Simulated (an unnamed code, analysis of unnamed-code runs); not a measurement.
# S_Zr in monolayer ZrS2: energy, spin and levels, part 2 of 2

Question: what does S_Zr cost in monolayer ZrS2, which spin state does it take, and where do its states lie against the vacuum level? Model: a cell of 27 host atoms with 1 Zr taken out and 1 S put in, with vacuum above and below.

unnamed code; plane-wave PAW DFT, PBEsol; supercells relaxed in a periodic cell with vacuum, the primitive cell and the final single points with the Coulomb interaction cut along the normal.

So far. Step 4 (Band edges against the vacuum level): The band edges were searched for over the zone, on the density of this mesh. The valence top lies 6.38 eV and the conduction bottom 5.34 eV below the vacuum level: a gap of 1.03 eV.

## (5) Relaxing the neutral defect

Level of this step: plane-wave PAW DFT, PBEsol, fully periodic cell with vacuum; relaxation of a defect in a monolayer at fixed charge, a uniform background where charged (unnamed code).

Atoms start from random displacements, so no symmetry is imposed. The relaxation runs in a plain periodic cell, 17 Å high against 33 Å with the cut-off, with 14 Å between the perfect sheet and its image; that is cheaper, but a defect with a dipole feels the field of its images there.

Contents of q0.relax/input.yaml:

```yaml
crystal:
  lattice:
    - [10.89796538, -8.5e-07, 0.0]
    - [-5.44898195, 9.4379153, 0.0]
    - [0.0, 0.0, 17.0]
  atoms:
    - { symbol: Zr, position: [0.0, 0.33333333, 0.5] }
    - { symbol: S, position: [0.11111111, 0.22222222, 0.41483708] }
    - { symbol: S, position: [0.22222222, 0.11111111, 0.58516292] }
    - { symbol: Zr, position: [0.0, 0.66666667, 0.5] }
    - { symbol: S, position: [0.11111111, 0.55555556, 0.41483708] }
    - { symbol: S, position: [0.22222222, 0.44444444, 0.58516292] }
    - { symbol: Zr, position: [0.0, 1.0, 0.5] }
    - { symbol: S, position: [0.11111111, 0.88888889, 0.41483708] }
    - { symbol: S, position: [0.22222222, 0.77777778, 0.58516292] }
    - { symbol: Zr, position: [0.33333333, 0.33333333, 0.5] }
    - { symbol: S, position: [0.44444444, 0.22222222, 0.41483708] }
    - { symbol: S, position: [0.55555556, 0.11111111, 0.58516292] }
    - { symbol: Zr, position: [0.33333333, 0.66666667, 0.5] }
    - { symbol: S, position: [0.44444444, 0.55555556, 0.41483708] }
    - { symbol: S, position: [0.55555556, 0.44444444, 0.58516292] }
    - { symbol: Zr, position: [0.33333333, 1.0, 0.5] }
    - { symbol: S, position: [0.44444444, 0.88888889, 0.41483708] }
    - { symbol: S, position: [0.55555556, 0.77777778, 0.58516292] }
    - { symbol: Zr, position: [0.66666667, 0.33333333, 0.5] }
    - { symbol: S, position: [0.77777778, 0.22222222, 0.41483708] }
    - { symbol: S, position: [0.88888889, 0.11111111, 0.58516292] }
    - { symbol: S, position: [0.66666667, 0.66666667, 0.5] }
    - { symbol: S, position: [0.77777778, 0.55555556, 0.41483708] }
    - { symbol: S, position: [0.88888889, 0.44444444, 0.58516292] }
    - { symbol: Zr, position: [0.66666667, 1.0, 0.5] }
    - { symbol: S, position: [0.77777778, 0.88888889, 0.41483708] }
    - { symbol: S, position: [0.88888889, 0.77777778, 0.58516292] }
basis:
  ecutwfc: 420
  xc_grid: 2
hamiltonian:
  xc: pbesol
kpoints:
  mp_grid: { grid: [2, 2, 1] }
scf:
  occupations: { method: fixed }
  max_iter: 80
output:
  forces: true
relax:
  f_tol: 0.03
  max_steps: 80
  random_displacement: { amplitude: 0.05, seed: 4557 }
```

Started as:

```
$ dft run input.yaml --threads 4 --pin off --max-ram 15073MiB --backend cpu --events-out ev --progress --plain --runs-dir out
```

Numbers of over 12 decimals in the logs are rounded to 6 here.

What it wrote:

```text
[...]
Crystal: 27 atoms, lattice volume = 1748.519 Å³
Basis set: ecut = 420 eV, 34269 PW (Γ), exchange–correlation on 150×150×240 points (8 copies of the dense FFT grid, shifted against one another)
Bands: 132, of which v1, the nominal top of the filled ones, is band 105 counted from 1 (104 counted from 0)
Symmetry: 1 space group operations
k-points: 4
[...]
SCF iter   1: F=—  HF=-49877.237179 eV  |F-HF|=—  |Δ(HF+E_count)|=         —  Δρ=2.86e-3  dr2=2.72e-1  ethr=1.77e-3  ⟨swp⟩=5.8  Hψ=1943  notcnv=0  defer=89
[...]
SCF iter   7: F=-49877.185829 eV  HF=-49877.185827 eV  |F-HF|=1.15e-6  |Δ(HF+E_count)|=   2.92e-6  Δρ=1.42e-5  dr2=7.84e-6  ethr=1.07e-8  ⟨swp⟩=5.0  Hψ=1701  notcnv=0
SCF 1 converged in 7 iterations: F = -49877.185829 eV  dr2 = 7.84e-6
[...]
relax step   1: F+E_penalty+E_count = -49877.18582865 eV  Δ(F+E_penalty+E_count) = +0.000e0 eV  max|allowed force component| = 9.969e-1 eV/Å  Δτ_max = 0.0000 Å  (7 SCF iters, dr2 threshold 2.25e-5 eV, accepted)
[...]
relax step   2: F+E_penalty+E_count = -49877.76811582 eV  Δ(F+E_penalty+E_count) = -5.823e-1 eV  max|allowed force component| = 5.626e-1 eV/Å  Δτ_max = 0.1939 Å  (7 SCF iters, dr2 threshold 6.21e-5 eV, accepted)
relax step   3: F+E_penalty+E_count = -49877.95806140 eV  Δ(F+E_penalty+E_count) = -1.899e-1 eV  max|allowed force component| = 2.574e-1 eV/Å  Δτ_max = 0.0800 Å  (7 SCF iters, dr2 threshold 1.98e-5 eV, accepted)
relax step   4: F+E_penalty+E_count = -49877.97344265 eV  Δ(F+E_penalty+E_count) = -1.538e-2 eV  max|allowed force component| = 2.387e-2 eV/Å  Δτ_max = 0.0461 Å  (6 SCF iters, dr2 threshold 1.39e-5 eV, accepted)
[...]
relax step   5: F+E_penalty+E_count = -49877.97344494 eV  Δ(F+E_penalty+E_count) = -2.291e-6 eV  max|allowed force component| = 2.373e-2 eV/Å  Δτ_max = 0.0000 Å  (5 SCF iters, accepted)
SCF converged after 5 iterations
Free energy (F): -49877.973445 eV
[...]
Internal energy: -49877.973445 eV  (E = F + TS)
E sigma→0 (E₀):  -49877.973445 eV
Fermi energy:    -1.950482 eV
[...]
--- Forces (eV/Å), atoms counted from 1 ---
  atom   1  Zr     0.00289496     0.00344737     0.01072872
  atom   2  S      0.00032582     0.00288525     0.00607264
  atom   3  S      0.00834750    -0.00318222    -0.01110435
  atom   4  Zr     0.01900223     0.00185457    -0.00410366
  atom   5  S     -0.00042303     0.00141787     0.00814797
  atom   6  S     -0.00210935     0.00586214     0.00067451
  atom   7  Zr     0.01919541     0.00769003     0.00311988
  atom   8  S     -0.01321603    -0.00117362     0.00370700
  atom   9  S     -0.00286321     0.00904876    -0.00070036
  atom  10  Zr     0.00592126    -0.01849570     0.00070006
  atom  11  S     -0.00387782     0.01144607     0.00528703
  atom  12  S     -0.00734576     0.00061161    -0.00907408
  atom  13  Zr    -0.00690738    -0.01491597    -0.00736503
  atom  14  S     -0.01035233     0.00434979     0.01881464
  atom  15  S     -0.00273068     0.00536322    -0.00271187
  atom  16  Zr     0.00134604     0.00209469     0.00057701
  atom  17  S      0.01103008    -0.00606859    -0.00368249
  atom  18  S      0.00407073    -0.00267238    -0.00569620
  atom  19  Zr     0.00202693    -0.02372991     0.00072186
  atom  20  S     -0.00112135    -0.00123505     0.00299243
  atom  21  S      0.00087921    -0.00733966     0.00120310
  atom  22  S      0.00263054    -0.00179326     0.00373483
  atom  23  S     -0.01000842     0.00158895    -0.00627332
  atom  24  S     -0.00713877     0.00430143    -0.00637276
  atom  25  Zr    -0.00510623     0.00802428    -0.00119302
  atom  26  S     -0.00912717     0.00080063     0.01416496
  atom  27  S      0.00464787     0.00981112    -0.02238184
  max |Σ_I F_I| component: 1.23e-5 eV/Å
--- Relaxed structure (5 steps of the walk, 5 accepted, 0 SCFs on fresh bases) ---
  F+E_penalty+E_count = -49877.97344494 eV   max|allowed force component| = 2.373e-2 eV/Å
  atoms:
    - { symbol: Zr, position: [-0.000527, 0.333452, 0.498049] }
    - { symbol: S, position: [0.111043, 0.221036, 0.413298] }
    - { symbol: S, position: [0.220632, 0.112679, 0.586318] }
    - { symbol: Zr, position: [-0.001239, 0.666570, 0.500359] }
    - { symbol: S, position: [0.111071, 0.557451, 0.413524] }
    - { symbol: S, position: [0.219768, 0.443392, 0.583694] }
    - { symbol: Zr, position: [-0.001478, 0.999439, 0.499833] }
    - { symbol: S, position: [0.112800, 0.889755, 0.416256] }
    - { symbol: S, position: [0.221035, 0.775495, 0.586484] }
    - { symbol: Zr, position: [0.332700, 0.333722, 0.499231] }
    - { symbol: S, position: [0.442853, 0.219641, 0.415892] }
    - { symbol: S, position: [0.557433, 0.112105, 0.586348] }
    - { symbol: Zr, position: [0.332946, 0.666798, 0.499462] }
    - { symbol: S, position: [0.460057, 0.563622, 0.420274] }
    - { symbol: S, position: [0.562878, 0.460945, 0.579160] }
    - { symbol: Zr, position: [0.332687, 1.000243, 0.502389] }
    - { symbol: S, position: [0.442487, 0.890281, 0.415839] }
    - { symbol: S, position: [0.563078, 0.769562, 0.579097] }
    - { symbol: Zr, position: [0.666422, 0.333961, 0.499811] }
    - { symbol: S, position: [0.775551, 0.221671, 0.413358] }
    - { symbol: S, position: [0.889174, 0.113265, 0.583889] }
    - { symbol: S, position: [0.665531, 0.666352, 0.500631] }
    - { symbol: S, position: [0.769800, 0.563345, 0.420819] }
    - { symbol: S, position: [0.889355, 0.443005, 0.584278] }
    - { symbol: Zr, position: [0.666331, 0.999844, 0.499348] }
    - { symbol: S, position: [0.769625, 0.873359, 0.420377] }
    - { symbol: S, position: [0.871664, 0.769574, 0.579726] }
```

Wall time 69 s (4 threads of Arm Neoverse V1, shared host); peak memory 4.4 GiB.

In the next tables energies count from the displaced start, and moves from the positions in the input.

The steps of the relaxation:

```csv
step,energy less that of the first step (eV),largest force component (eV/Å)
1,0.0000,0.9969
2,-0.5823,0.5626
3,-0.7722,0.2574
4,-0.7876,0.0239
5,-0.7876,0.0237
```

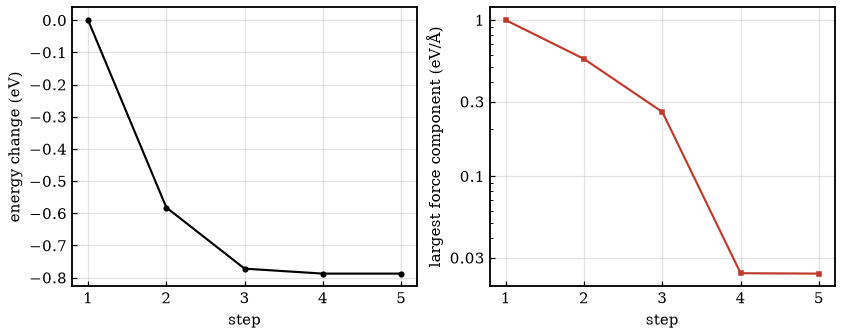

Energy and largest force along the relaxation.

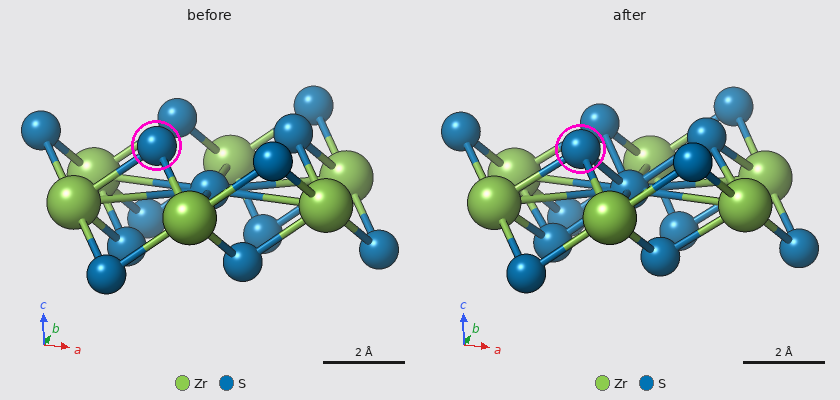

Before and after: the atoms that start within 5 Å of the centre. S15, which moves most, is ringed if it is among them.

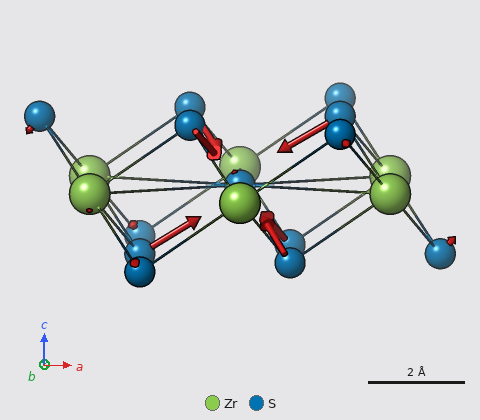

Displacements in the relaxation from the typed sites near the centre, exaggerated, the mean shift taken out; the longest in the cell stands for 0.19 Å.

The atoms that moved most (Å, from the sites as typed, ahead of the random displacement, the mean shift of all atoms taken out):

```
atom      dx      dy      dz  length
 S15  -0.003   0.156  -0.101   0.185
 S18   0.133  -0.078  -0.102   0.185
 S27  -0.136  -0.078  -0.091   0.181
 S14   0.133   0.076   0.094   0.180
 S23  -0.123   0.073   0.103   0.176
 S26   0.002  -0.147   0.096   0.175
Zr16  -0.002   0.002   0.042   0.042
  S8   0.020   0.008   0.026   0.034
```

The relaxed structure:

```xyz
27
Lattice="10.8980 0.0000 0.0000 -5.4490 9.4379 0.0000 0.0000 0.0000 17.0000" Properties=species:S:1:pos:R:3
Zr   -1.8227    3.1471    8.4668
S     0.0057    2.0861    7.0261
S     1.7905    1.0635    9.9674
Zr   -3.6456    6.2910    8.5061
S    -1.8271    5.2612    7.0299
S    -0.0210    4.1847    9.9228
Zr   -5.4620    9.4326    8.4972
S    -3.6190    8.3974    7.0763
S    -1.8168    7.3191    9.9702
Zr    1.8073    3.1496    8.4869
S     3.6294    2.0730    7.0702
S     5.4640    1.0580    9.9679
Zr   -0.0049    6.2932    8.4909
S     1.9425    5.3194    7.1447
S     3.6225    4.3504    9.8457
Zr   -1.8247    9.4402    8.5406
S    -0.0289    8.4024    7.0693
S     1.9431    7.2631    9.8447
Zr    5.4429    3.1519    8.4968
S     7.2440    2.0921    7.0271
S     9.0730    1.0690    9.9261
S     3.6220    6.2890    8.5107
S     5.3196    5.3168    7.1539
S     7.2782    4.1810    9.9327
Zr    1.8135    9.4364    8.4889
S     3.6284    8.2427    7.1464
S     5.3060    7.2632    9.8553
```

The atoms nearest to the centre after the run:

```csv
atom,distance (Å)
S22,0.015
S27,2.362
S15,2.362
S18,2.368
S23,2.368
S26,2.374
S14,2.375
Zr4,3.620
Zr7,3.622
Zr19,3.624
Zr25,3.633
Zr10,3.634
Zr13,3.638
```

With the common shift of the atoms taken out, the largest displacement is 0.19 Å, and the sheet with its defect is 0.05 Å thicker than the perfect one.

## (6) Energies and states on the vacuum scale

Single points with the cut-off give energies without the images along the normal, and levels against the vacuum; the images in the plane remain.

The cell differs from the one that the last finished run ended in (c 17.000 → 33.000 Å).

Contents of q0.point.pbesol/input.yaml:

```yaml
crystal:
  lattice:
    - [10.89796538, -8.5e-07, 0.0]
    - [-5.44898195, 9.4379153, 0.0]
    - [0.0, 0.0, 33.0]
  atoms:
    - { symbol: Zr, position: [-0.00052674, 0.33345216, 0.49899482] }
    - { symbol: S, position: [0.11104283, 0.22103581, 0.45533526] }
[... 12 atom lines left out ...]
    - { symbol: S, position: [0.562878, 0.46094466, 0.54077959] }
[... 2 atom lines left out ...]
    - { symbol: S, position: [0.56307804, 0.76956244, 0.54074699] }
[... 3 atom lines left out ...]
    - { symbol: S, position: [0.66553147, 0.66635152, 0.50032485] }
    - { symbol: S, position: [0.76979952, 0.56334465, 0.45920958] }
[... 2 atom lines left out ...]
    - { symbol: S, position: [0.76962459, 0.87335874, 0.45898218] }
    - { symbol: S, position: [0.87166421, 0.76957375, 0.54107104] }
  periodic: [true, true, false]
basis:
  ecutwfc: 420
  xc_grid: 2
hamiltonian:
  xc: pbesol
kpoints:
  mp_grid: { grid: [2, 2, 1] }
scf:
  occupations: { method: fixed }
  max_iter: 80
output:
  forces: true
  eigenvalues: true
  eigenstates: { localisation: true }
  populations: true
checkpoint:
  write: "../q0.point.pbesol.run"
  compress: false
  write_wavefunctions: false
  write_every: 100000
```

What it wrote:

```text
[...]
Crystal: 27 atoms, lattice volume = 3394.184 Å³
Basis set: ecut = 420 eV, 66399 PW (Γ), exchange–correlation on 150×150×450 points (8 copies of the dense FFT grid, shifted against one another)
Bands: 132, of which v1, the nominal top of the filled ones, is band 105 counted from 1 (104 counted from 0)
Symmetry: 1 space group operations
[...]
k-points: 4
[...]
SCF iter   1: F=—  HF=-49878.016469 eV  |F-HF|=—  |Δ(HF+E_count)|=         —  Δρ=2.11e-3  dr2=2.51e-1  ethr=1.77e-3  ⟨swp⟩=7.0  Hψ=2698  notcnv=0  defer=97
[...]
SCF iter  11: F=-49877.973406 eV  HF=-49877.973406 eV  |F-HF|=2.76e-8  |Δ(HF+E_count)|=   1.32e-7  Δρ=5.59e-7  dr2=4.49e-8  ethr=4.76e-11  ⟨swp⟩=5.0  Hψ=1781  notcnv=0
SCF 1 converged in 11 iterations: F = -49877.973406 eV  dr2 = 4.49e-8
[...]
SCF converged after 11 iterations
Free energy (F): -49877.973406 eV
[...]
Internal energy: -49877.973406 eV  (E = F + TS)
E sigma→0 (E₀):  -49877.973406 eV
Fermi energy:    -6.486583 eV
[...]
--- Forces (eV/Å), atoms counted from 1 ---
  atom   1  Zr     0.00288182     0.00346297     0.01066472
  atom   2  S      0.00028916     0.00284716     0.00611485
  [... 1 atom left out ...]
  atom   4  Zr     0.01900276     0.00185470    -0.00416276
  [... 2 atoms left out ...]
  atom   7  Zr     0.01921510     0.00768416     0.00305331
  [... 6 atoms left out ...]
  atom  14  S     -0.01035475     0.00439563     0.01883187
  atom  15  S     -0.00273622     0.00538875    -0.00266615
  [... 2 atoms left out ...]
  atom  18  S      0.00401878    -0.00261397    -0.00565965
  atom  19  Zr     0.00200773    -0.02374119     0.00066263
  [... 2 atoms left out ...]
  atom  22  S      0.00267593    -0.00193365     0.00363665
  atom  23  S     -0.01002511     0.00163338    -0.00624973
  [... 2 atoms left out ...]
  atom  26  S     -0.00912841     0.00085758     0.01419954
  atom  27  S      0.00466878     0.00986533    -0.02234955
  max |Σ_I F_I| component: 4.70e-5 eV/Å
--- Band table (eV) ---
[...]
[... further k-points left out ...]
--- Löwdin populations: 27 sites ---
  site symbol       q [e]
     0     Zr     11.2497
     1      S      6.3259
  [... 1 atom left out ...]
     3     Zr     11.2400
  [... 2 atoms left out ...]
     6     Zr     11.2397
  [... 6 atoms left out ...]
    13      S      6.2575
    14      S      6.2533
  [... 2 atoms left out ...]
    17      S      6.2535
    18     Zr     11.2396
  [... 2 atoms left out ...]
    21      S      5.3639
    22      S      6.2574
  [... 2 atoms left out ...]
    25      S      6.2590
    26      S      6.2562
  spilling = 0.006576 (of n_electrons = 210.000000)
```

It took 88 s on 4 threads; peak memory 8.8 GiB; 5.5 min of CPU time.

With the cut-off the largest force on the relaxed structure is 0.025 eV/Å, so the structure stays at rest.

From eigenstates.tsv, first k-point; energies on the run's zero. The participation number counts the atoms that a state is spread over, of 27; bands count from 0.

```csv
spin,band,energy (eV),occupation,participation,largest share on,share
both,99,-7.203,2.00,14.5,S12,0.14
both,100,-7.094,2.00,19.1,S12,0.07
both,101,-7.005,2.00,13.4,S27,0.14
both,102,-6.999,2.00,13.3,S23,0.14
both,103,-6.491,2.00,18.4,S17,0.07
both,104,-6.487,2.00,18.4,S8,0.07
both,105,-5.137,0.00,17.7,Zr1,0.10
both,106,-5.134,0.00,15.4,Zr1,0.10
both,107,-5.134,0.00,16.2,Zr1,0.10
both,108,-4.891,0.00,15.4,Zr16,0.11
both,109,-4.887,0.00,15.4,Zr16,0.11
```

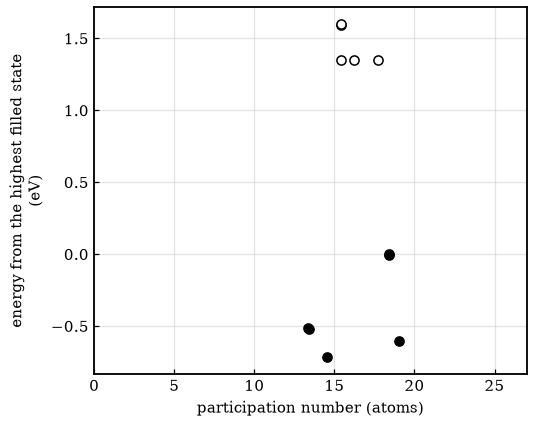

States next to the filling edge at the first k-point: energy against spread. Filled marks are occupied, open marks empty.

Under PBEsol at the first k-point of a 2×2×1 Γ-centred mesh, the highest filled state is spread over 18 of 27 atoms, and the lowest empty one, 1.35 eV above it, is spread over 18 of 27 atoms.

Löwdin populations of the atoms near the centre, and their excess over far atoms of the same element, which can also hold differences between inequivalent host sites (the log counts sites from 0):

```csv
atom,distance from the centre (Å),electrons,excess
S22,0.02,5.364,-0.952
S27,2.36,6.256,-0.060
S15,2.36,6.253,-0.063
S18,2.37,6.254,-0.063
S23,2.37,6.257,-0.059
S26,2.37,6.259,-0.057
S14,2.37,6.258,-0.059
Zr4,3.62,11.240,-0.009
```

Formation energy from total energies, with Zr (hcp) and S (S12 rings, Pnnm; not the stable S8 form) as references:

```csv
total moment (μB),formation energy (eV)
0,6.19
```

At the limits that the elements set: 1.48 eV (S-rich) and 8.55 eV (Zr-rich); other compounds of these elements are not counted.

## (7) Summary of results

```
valence top of the perfect sheet below vacuum                               : 6.38 eV
gap of the perfect sheet (PBEsol)                                           : 1.03 eV
largest displacement, common shift taken out                                : 0.19 Å
atoms nearest to the centre                                                 : S 0.02, S 2.36, S 2.36, S 2.37, S 2.37, S 2.37, S 2.37 Å
formation energy, elements as references (PBEsol)                           : 6.19 eV
moment of the lowest state among those obtained                             : 0 μB
levels over 0.1 eV inside the gap, on about a quarter of the atoms or fewer : 0
```

What this shows: Under PBEsol the neutral defect costs 6.19 eV against the perfect sheet and the elements' reference phases, without spin polarisation, the only state obtained. At the first k-point no level inside the gap and clear of its edges is confined to about a quarter of the atoms or fewer. Keep in mind: the images lie 10.9 Å apart in the plane; semilocal functionals make the gap too small and spread bound carriers; Kohn–Sham levels are not transition levels, and excitons, strong in sheets, are left out; a free-standing sheet, no substrate.

[Logs are printed without paths, hosts, clocks, repeated set-up lines and the standing remarks that a program may print on its own settings, such as how far it seeks lower states.]

[Hosts, paths, dates, database ids (printed as entryN), source tags and the programs' standing remarks are cut or masked in the printed files.]

[Maps of the electrostatic potential energy from the unnamed code leave out the sawtooth potential of an applied field or a dipole correction, so their vacuum need not be flat.]
